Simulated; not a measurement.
# Charge state −1 of In_Ga in GaN (F-43m), part 2 of 2

How does the lattice of GaN (F-43m) respond to In_Ga at charge −1, and which states lie at the filling edge? The model is a cell of 54 host atoms with 1 Ga taken out and 1 In put in.

Plane-wave PAW DFT, r2SCAN; relaxation and single points of a defect supercell at fixed charge in a uniform background.

So far: The structure; Relaxing the atoms, r2SCAN.

## 2. Relaxing the atoms, r2SCAN (continued)

Level of this step: plane-wave PAW DFT, r2SCAN; relaxation of all atoms of a defect supercell at fixed charge in a uniform background; PAW set soft_1.

Step by step:

```tsv
step	energy less that of the first step (eV)	largest force component (eV/Å)
1	0.0000	2.9055
2	-1.7823	0.8056
3	-2.1561	0.0343
4	-2.1561	0.0344
5	-2.1571	0.0046
```

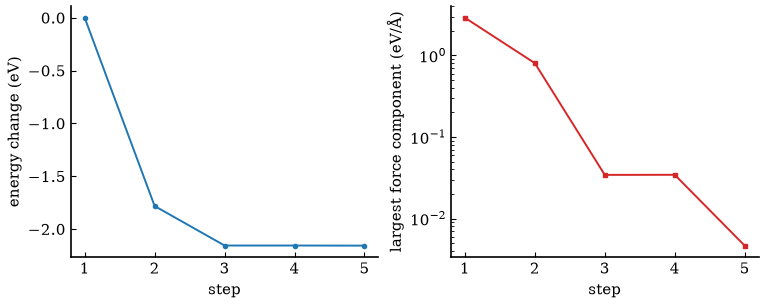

Energy and largest force along the relaxation.

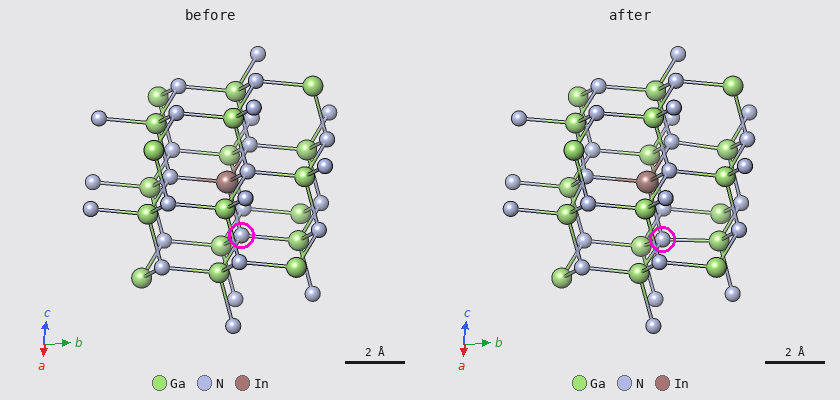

Before and after: the atoms that start within 5 Å of the centre. N34, which moves most, is ringed if it is among them.

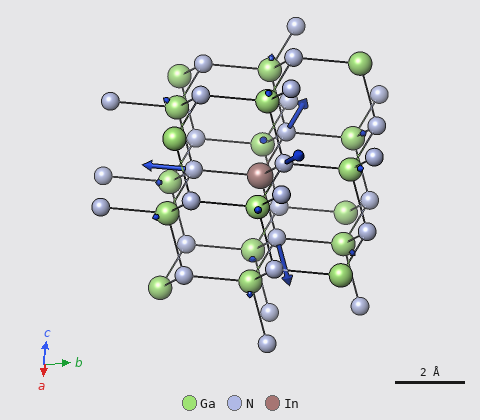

Displacements in the relaxation from the typed sites near the centre, exaggerated, the mean shift taken out; the longest in the cell stands for 0.15 Å.

The atoms that moved most (Å, from the sites as typed, ahead of the random displacement, the mean shift of all atoms taken out):

```tsv
atom	dx	dy	dz	length
N34	-0.088	-0.088	0.089	0.153
N30	-0.088	0.089	-0.088	0.153
N18	0.089	-0.088	-0.088	0.153
N36	0.088	0.088	0.088	0.153
Ga31	0.018	0.018	0.002	0.025
Ga53	0.002	0.018	0.018	0.025
Ga25	-0.002	0.018	-0.018	0.025
Ga23	0.018	0.002	0.018	0.025
```

The largest force component ends at 0.0046 eV/Å, within the tolerance of 0.02 eV/Å. The energy fell by 2.16 eV, counted from the randomly displaced start.

Neighbours of In35 at the end:

```tsv
atom	distance (Å)
N34	2.101
N18	2.101
N30	2.101
N36	2.101
Ga33	3.205
Ga17	3.205
Ga29	3.205
Ga21	3.206
Ga5	3.206
Ga51	3.206
Ga47	3.206
Ga13	3.206
Ga25	3.206
Ga23	3.206
Ga53	3.207
Ga31	3.207
```

## 3. Single point

This run also reports how far each state near the gap is spread, and the spin density at the nuclei.

qm1_M1.point/input.yaml

```yaml
crystal:
  checkpoint: "../qm1_M1.relax.run"
  host: checkpoint
total_charge: -1
basis:
  ecutwfc: 500
  xc_grid: 2
hamiltonian:
  xc: r2scan
  pseudopotentials: { kind: paw, paw: { folder: soft_1 } }
kpoints:
  mp_grid: { grid: [2, 2, 2], shift: [0.5, 0.5, 0.5] }
magnetization:
  spin_polarized: true
  initial_magnetization: 1
  spin_locking: { lock_magnetization: hard }
scf:
  occupations: { method: fixed }
  max_iter: 100
output:
  forces: true
  eigenvalues: true
  charged_corrections:
    epsilon: 6.0
    static_epsilon: 10.56
    defect_position: [0.333333, 0.666667, 0.666667]
  eigenstates: { localisation: true }
  populations: true
  efg: {}
  band_densities: [{ bands: [v1, v1] }, { bands: [c1, c1] }]
  write_density: true
  write_potential: true
  volumetric_format: npy
checkpoint:
  read: "../qm1_M1.relax.run"
  write: "../qm1_M1.point.run"
  compress: false
  write_wavefunctions: false
  write_every: 100000
```

Command:

```
> dft run input.yaml --threads 4 --pin off --max-ram 7536MiB --backend cpu --events-out ev --progress --plain --runs-dir out
```

Numbers of over 12 decimals in the logs are rounded to 6 here.

The log of the run:

```text
[...]
crystal.checkpoint: the structure is that of <dir>, a `relax` run, at its step 5: its result, under r2scan at a charge of -1 e; 54 atoms read, 0 with a starting moment; crystal.structure_sha256 for this input is
In: output.efg is read without spin–orbit coupling, which moves field gradients at and beside such atoms by some per cent and up to a factor of two; PAW files take it under magnetization.noncollinear and magnetization.spin_orbit
[...]
Crystal: 54 atoms, lattice volume = 614.353 Å³
Basis set: ecut = 500 eV, 15593 PW (Γ), exchange–correlation on 144×144×144 points (8 copies of the dense FFT grid, shifted against one another)
Bands: 298, of which v1, the nominal top of the filled ones, is band 244 counted from 1 (243 counted from 0)
Symmetry: 1 space group operations
[...]
k-points: 4 of 8 (time reversal used)
[...]
Stability of the state it starts from, as read at its close in the collinear treatment: not read, because the mixer in use, unlike msr1, does not test its closes by its own steps (another_mixer); its run was given moments
Starting moments: Σ|m| = 1 μB on 54 of 54 sites; this step starts from the density that it was given
[...]
SCF iter   1: F=—  HF=-114568.971857 eV  |F-HF|=—  |Δ(HF+E_count)|=         —  Δρ=8.47e-7 (↑8.39e-7 ↓8.47e-7)  dr2=1.74e-8  dr2_τ=7.70e-11  dr2_m=7.49e-12  M=1.000 μB ∫|m|=1.083 μB  β_m=1.20  ethr=1.13e-11  ⟨swp⟩=3.0  Hψ=5876  notcnv=0
[...]
SCF iter   2: F=-114568.971857 eV  HF=-114568.971857 eV  |F-HF|=1.31e-8  |Δ(HF+E_count)|=   1.36e-8  Δρ=6.62e-7 (↑6.62e-7 ↓6.61e-7)  dr2=1.07e-8  dr2_τ=4.63e-11  dr2_m=1.68e-12  M=1.000 μB ∫|m|=1.083 μB  ethr=3.57e-12  ⟨swp⟩=6.0  Hψ=10396  notcnv=0
SCF 1 converged in 2 iterations: F = -114568.971857 eV  dr2 = 1.07e-8
[...]
this state was not tested for a lower state beside it, because the mixer in use, unlike msr1, does not test its closes by its own steps (another_mixer; see scf.mixing.algorithm and scf.lower_state_search)
SCF converged after 2 iterations
Magnetization: 1.0000 μB (244.0000 up, 243.0000 down)
Absolute magnetization: 1.0416 μB (∫|ρ↑−ρ↓|, with the PAW one-centre terms)
[...]
Per-site moments (μB) at R_I (Å): [(0.00238965, 0.803644), (0.018986, 0.803642), (0.00254903, 0.803642), [... 51 left out ...]
Free energy (F): -114568.971857 eV
[...]
Internal energy: -114568.971857 eV  (E = F + TS)
E sigma→0 (E₀):  -114568.971857 eV
Fermi energy:    12.893363 (↑ 13.358283, ↓ 9.621935) eV
[...]
--- Forces (eV/Å), atoms counted from 1 ---
  atom   1  Ga     0.00071616    -0.00016221    -0.00006810
  atom   2  N      0.00017211     0.00004602     0.00029623
  [... 2 atoms left out ...]
  atom   5  Ga     0.00197882    -0.00039305    -0.00142505
  [... 12 atoms left out ...]
  atom  18  N      0.00141589    -0.00101995     0.00057784
  [... 2 atoms left out ...]
  atom  21  Ga    -0.00099613    -0.00094729     0.00164167
  [... 1 atom left out ...]
  atom  23  Ga     0.00183608     0.00180075     0.00093335
  [... 6 atoms left out ...]
  atom  30  N     -0.00056100     0.00046876    -0.00010052
  atom  31  Ga     0.00072792     0.00136528    -0.00024994
  [... 2 atoms left out ...]
  atom  34  N      0.00040605    -0.00055354     0.00130430
  atom  35  In    -0.00021491     0.00195186    -0.00155604
  atom  36  N      0.00314011     0.00145974     0.00353790
  [... 16 atoms left out ...]
  atom  53  Ga     0.00091495     0.00181807     0.00016941
  [... 1 atom left out ...]
  max |Σ_I F_I| component: 1.02e-2 eV/Å
--- PAW observables at the nuclei: V_zz in 10²¹ V/m², potentials from the cell's mean, atoms counted from 1 ---
  [... 8 lines on atoms farther from the defect left out ...]
  atom   5  Ga V_zz =    +1.283477   η = 0.9036   by run symmetry: allowed
            electrostatic potential = -4135.557730 V   contact ρ = 191346.409469 e/Å³   contact ρ_s (e/Å³): all electrons +0.763082, valence +0.752671
  [... 24 lines on atoms farther from the defect left out ...]
  atom  18  N  V_zz =    -0.834532   η = 0.1556   by run symmetry: allowed
[...]
atom  21  Ga V_zz =    +1.285086   η = 0.9024   by run symmetry: allowed
[...]
atom  23  Ga V_zz =    -1.209922   η = 0.9950   by run symmetry: allowed
[...]
atom  30  N  V_zz =    -0.834482   η = 0.1557   by run symmetry: allowed
[...]
atom  31  Ga V_zz =    +1.211782   η = 0.9965   by run symmetry: allowed
[...]
atom  34  N  V_zz =    -0.834092   η = 0.1564   by run symmetry: allowed
[...]
atom  35  In V_zz =    +0.150666   η = 0.0947   by run symmetry: allowed
[...]
atom  36  N  V_zz =    -0.663763   η = 0.0008   by run symmetry: allowed
[...]
atom  53  Ga V_zz =    -1.209388   η = 0.9985   by run symmetry: allowed
[...]
--- Charged-cell corrections in eV (Makov–Payne, q = -1.000 e, ε = 6.000 of the electrons, 10.560 with the ions) ---
[...]
E_corr1          = +0.407697  (monopole, q²α_M/2εL)
  F Makov-Payne    = n/a  (the rows are of the electrons' constant alone; dft place-levels tells what screens the charge)
[...]
--- Band table (eV; the first three rows and the last of 8) ---
[...]
[... further k-points left out ...]
--- Löwdin populations: 54 sites ---
  site symbol       q [e]    m [muB]
     0     Ga     12.1876     0.0131
     1      N      5.8178     0.0224
  [... 2 atoms left out ...]
     4     Ga     12.1905     0.0132
  [... 12 atoms left out ...]
    17      N      5.8499     0.0317
  [... 2 atoms left out ...]
    20     Ga     12.1905     0.0132
  [... 1 atom left out ...]
    22     Ga     12.1899     0.0126
  [... 6 atoms left out ...]
    29      N      5.8499     0.0317
    30     Ga     12.1898     0.0125
  [... 2 atoms left out ...]
    33      N      5.8499     0.0318
    34     In     12.0354     0.0323
    35      N      5.8493     0.0295
  [... 16 atoms left out ...]
    52     Ga     12.1898     0.0125
  [... 1 atom left out ...]
  spilling = 0.001737 (of n_electrons = 487.000000)
--- Band densities, each state counted as filled ---
  window                                       electrons  max residual (eV)  cut levels
  bands: [v1, v1]                    1.000000 + 1.000000             1.7e-5           0
  bands: [c1, c1]                    1.000000 + 1.000000             2.7e-5           0
```

Elapsed: 2 min, on 4 threads of Arm Neoverse V1, shared host; peak memory 4.8 GiB; 8 min of CPU time.

From eigenstates.tsv, first k-point; energies on the run's zero. The participation number counts the atoms that a state is spread over, of 54; bands count from 0.

```tsv
spin	band	energy (eV)	occupation	participation	largest share on	share
down	237	8.938	1.00	28.8	N12	0.06
down	238	8.938	1.00	28.5	N30	0.08
down	239	9.168	1.00	30.1	N34	0.09
down	240	9.168	1.00	30.0	N30	0.08
down	241	9.622	1.00	31.3	N34	0.07
down	242	9.622	1.00	31.3	N30	0.07
down	243	12.428	0.00	52.9	In35	0.03
down	244	14.110	0.00	45.6	In35	0.06
down	245	14.206	0.00	50.9	In35	0.04
down	246	14.266	0.00	50.3	Ga15	0.03
down	247	14.266	0.00	50.3	Ga11	0.03
up	238	8.897	1.00	28.6	N30	0.08
up	239	9.126	1.00	30.4	N34	0.08
up	240	9.126	1.00	30.4	N30	0.07
up	241	9.579	1.00	31.6	N34	0.07
up	242	9.579	1.00	31.6	N30	0.07
up	243	12.350	1.00	52.7	In35	0.03
up	244	14.029	0.00	43.6	In35	0.06
up	245	14.137	0.00	50.3	In35	0.04
up	246	14.205	0.00	50.2	Ga23	0.03
up	247	14.205	0.00	50.2	Ga31	0.03
up	248	14.568	0.00	44.6	In35	0.07
```

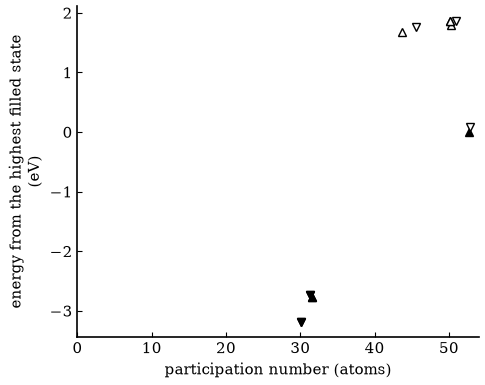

States next to the filling edge at the first k-point: energy against spread. Filled marks are occupied, open marks empty; triangles up and down are the spins.

Valence electrons by atom (Löwdin), nearest atoms first, with the excess over far atoms of the same element, which can also hold differences between inequivalent host sites (the log counts sites from 0):

```tsv
atom	distance from the centre (Å)	electrons	excess
In35	0.01	12.035	-
N36	2.09	5.849	0.030
N18	2.10	5.850	0.031
N34	2.10	5.850	0.031
N30	2.11	5.850	0.031
Ga23	3.19	12.190	0.004
Ga5	3.20	12.191	0.005
Ga31	3.20	12.190	0.004
```

The atoms' spheres hold 0.60 of the 1 μB, none over 0.03 μB.

Contact couplings A = (2/3) μ0 ge μB gN μN ρs / (2S h), for each element's most abundant magnetic isotope:

```tsv
atom	isotope	distance from the centre (Å)	contact spin density (e/Å³)	A (MHz)
In35	115In	0.01	3.53	516.1
Ga15	69Ga	5.50	0.944	150.4
Ga27	69Ga	5.50	0.943	150.4
Ga11	69Ga	5.50	0.943	150.3
Ga9	69Ga	5.50	0.925	147.5
Ga3	69Ga	4.50	0.827	131.9
Ga45	69Ga	4.51	0.827	131.8
Ga7	69Ga	4.51	0.827	131.8
Ga33	69Ga	3.21	0.803	128.1
Ga17	69Ga	3.21	0.803	128.1
```

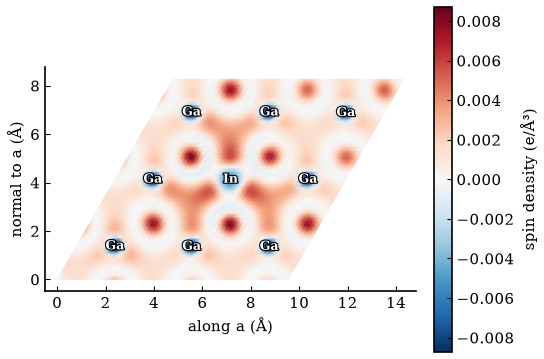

Spin density in the ac plane at fractional y = 0.667, through the centre, with atoms of Ga and In within 0.45 Å of it.

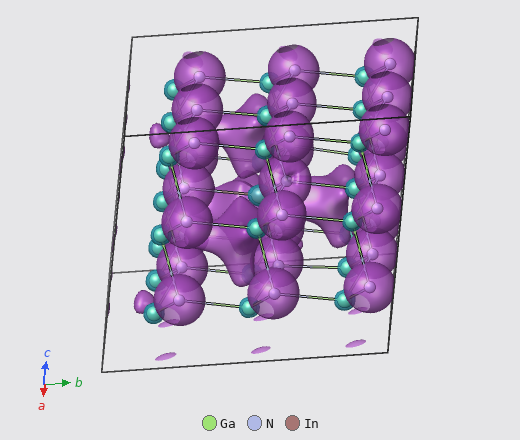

Surfaces of spin density = ±0.0037 e/Å³, which hold about 50 % of the integral of its size. The two colours are the two signs.

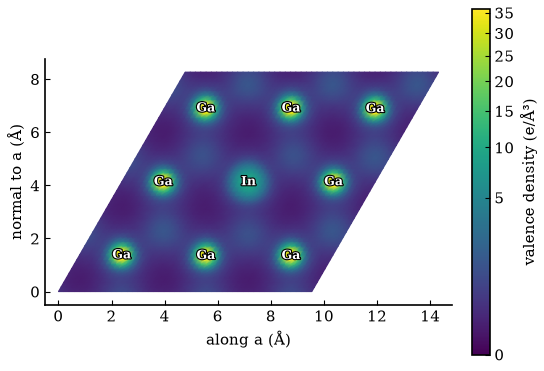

Valence density in the ac plane at fractional y = 0.667, through the centre, with atoms of Ga and In within 0.45 Å of it. It is the smooth field of the valence electrons, not physical close to the nuclei. The colour scale is stretched toward low values.

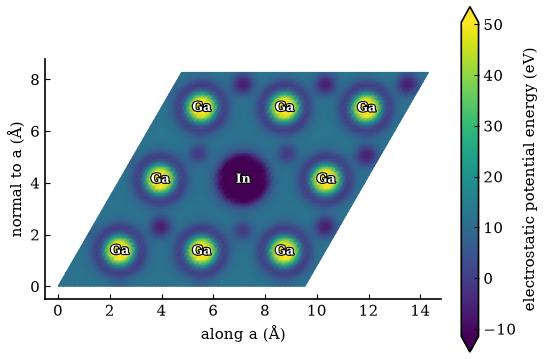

Electrostatic potential energy in the ac plane at fractional y = 0.667, through the centre, with atoms of Ga and In within 0.45 Å of it. With pseudopotentials it is smooth inside the atoms' cores, unlike the true potential.

From the caveats of place-levels on the r2SCAN run of this state at a 2×2×2 shifted mesh, each cut to its opening words:

- charge −1 (1 μB): it parts from the run at its places by a charge that spreads by about 2.8 Å along one vector (1.3 Å or more is wide), by its potential at epsilon 6, taken for [...]
- charge −1 (1 μB): a band-filling correction moves a carrier to the host's band edge, which changes its energy by -1.440 eV
- charge −1 (1 μB): its alignment with the host at atomic sites is doubtful: the mean over the far sites moves by +0.0657 eV from their farther parts to their nearer, more than [...]
- charge −1 (1 μB): flagged: stability check not made

## 4. What came out

```json
{
 "charge": "−1",
 "total moment": "1.00 μB, locked in the input",
 "energy gained in the first finished relaxation of this state as set up": "2.16 eV, from the randomly displaced start",
 "largest displacement from the ideal sites": "0.15 Å",
 "neighbours of In35": "N 2.10, N 2.10, N 2.10, N 2.10, Ga 3.21, Ga 3.21, Ga 3.21, Ga 3.21, Ga 3.21, Ga 3.21, Ga 3.21, Ga 3.21, Ga 3.21, Ga 3.21 Å",
 "move of In35 off its site": "0.00 Å",
 "states at the filling edge": "highest filled above lowest empty"
}
```

**Reading.** At charge −1 the cell relaxes by 2.16 eV from its start (a figure that depends in part on that start) in its first finished relaxation; after the last one (r2SCAN) atoms stand up to 0.15 Å from the ideal sites. place-levels (r2SCAN) holds charge −1 at 1 μB, and puts (0/−1) at 2.20 eV (with band filling) above the valence top, with a gap of 2.17 eV. The energy fell by 2.157 eV from the randomly displaced start; against the sites as typed, N34 ends farthest off, by 0.15 Å, once the mean shift is taken out. Against a neutral run at the same places, place-levels reads the difference in charge as wide (2.77 Å where it is widest against the cell, wide from 1.35 Å); the carrier so read can be that of either run. Under r2SCAN at a 2×2×2 shifted mesh, the highest filled level lies above the lowest empty one, over k-points or spin channels, which fixed occupations don't describe. Under r2SCAN at a 2×2×2 shifted mesh, the place-levels run that reads this state adds a band-filling term of -1.44 eV, which it does where it finds carriers beyond a band edge of the host. Under r2SCAN the spin or a carrier reads as spread out; as far as it is, those hyperfine couplings shrink as the cell grows and aren't those of a centre alone. Keep in mind: r2SCAN makes the gap too small and tends to spread out bound carriers; spin–orbit coupling, which can matter with heavy atoms, is left out.

[Logs are printed without paths, hosts, clocks, repeated set-up lines and the standing remarks that a program may print on its own settings, such as how far it seeks lower states.]

[Hosts, paths, dates, database ids (printed as entryN), source tags and the programs' standing remarks are cut or masked in the printed files.]

[A defect's name tells the site on which it was built; relaxed atoms can leave that site.]

[For some hosts the program warned that the k-mesh of the response run may be too coarse for force constants and the static dielectric constant; such warnings are not shown here.]
